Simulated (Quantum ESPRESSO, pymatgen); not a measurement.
# Which functional gets the lattice constants of LaOs₂ right?

LaOs₂, cubic, space group Fd3̄m (No. 227); a = 7.743 Å, as measured (Journal of the Less-Common Metals 31, 174 (1973)). The cell and the atoms were relaxed at zero pressure with six functionals in Quantum ESPRESSO.

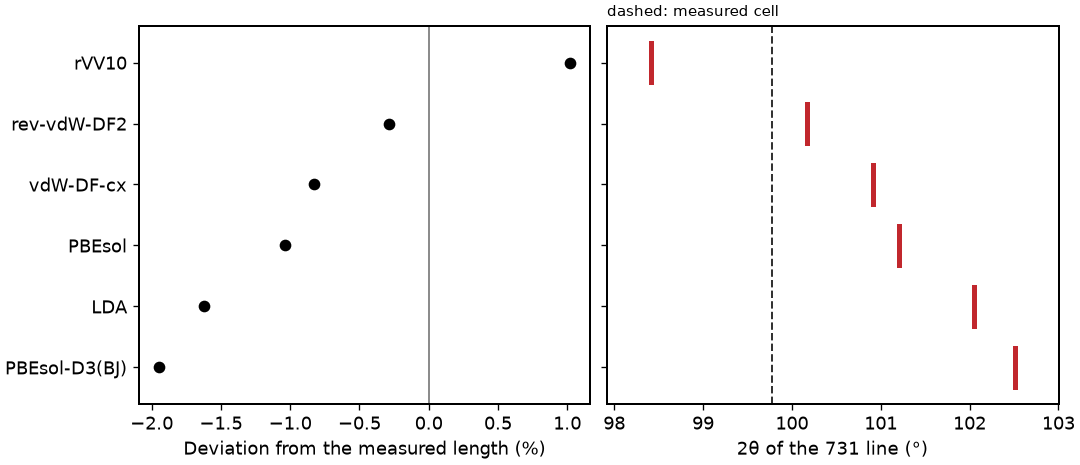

rev-vdW-DF2 comes closest to the measured volume (−0.9 %); PBEsol-D3(BJ) gives the smallest cell (−5.7 %) and rVV10 the largest (+3.1 %). The dispersion correction in PBEsol-D3(BJ) makes the cell's volume 2.7 % smaller than with PBEsol alone. In a powder pattern that matters: with Cu Kα radiation (1.5418 Å) the (731) line stands at 99.77° for the measured cell and between 98.41° and 102.51° for the computed ones, a smaller cell giving the larger angle. The computed cells leave out thermal expansion and zero-point motion, which usually make a real cell slightly larger; the temperature of the measurement isn't recorded.

| functional | a (Å) | volume (%) |
| --- | --- | --- |
| measured | 7.743 |  |
| PBEsol-D3(BJ) | 7.592 | −5.7 |
| LDA | 7.617 | −4.8 |
| PBEsol | 7.663 | −3.1 |
| vdW-DF-cx | 7.679 | −2.5 |
| rev-vdW-DF2 | 7.721 | −0.9 |
| rVV10 | 7.822 | +3.1 |

What the underlying runs cost (LaOs2), on shared hosts:

| program | run | level | atoms | k-mesh | cutoff | hardware | wall time |
| --- | --- | --- | --- | --- | --- | --- | --- |
| pymatgen | X-ray powder pattern | – | – | – | – | 8 threads of Arm Neoverse V1 | 1.9 s |
| Quantum ESPRESSO's pw.x | cell relaxation | PBEsol | 6 | 8×8×8 | 544.2 eV | 8 MPI ranks of Arm Neoverse V1 | 2.8 min |
| Quantum ESPRESSO's pw.x | cell relaxation | LDA | 6 | 8×8×8 | 544.2 eV | 8 MPI ranks of Arm Neoverse V1 | 3 min |
| Quantum ESPRESSO's pw.x | cell relaxation | PBEsol-D3(BJ) | 6 | 8×8×8 | 544.2 eV | 8 MPI ranks of Arm Neoverse V1 | 3.1 min |
| Quantum ESPRESSO's pw.x | cell relaxation | vdW-DF-cx | 6 | 8×8×8 | 544.2 eV | 8 MPI ranks of Arm Neoverse V1 | 3.4 min |
| Quantum ESPRESSO's pw.x | cell relaxation | rVV10 | 6 | 8×8×8 | 544.2 eV | 8 MPI ranks of Arm Neoverse V1 | 3.4 min |
| Quantum ESPRESSO's pw.x | cell relaxation | rev-vdW-DF2 | 6 | 8×8×8 | 544.2 eV | 8 MPI ranks of Arm Neoverse V1 | 3.2 min |

[This study's Quantum ESPRESSO runs used version 7.5.]
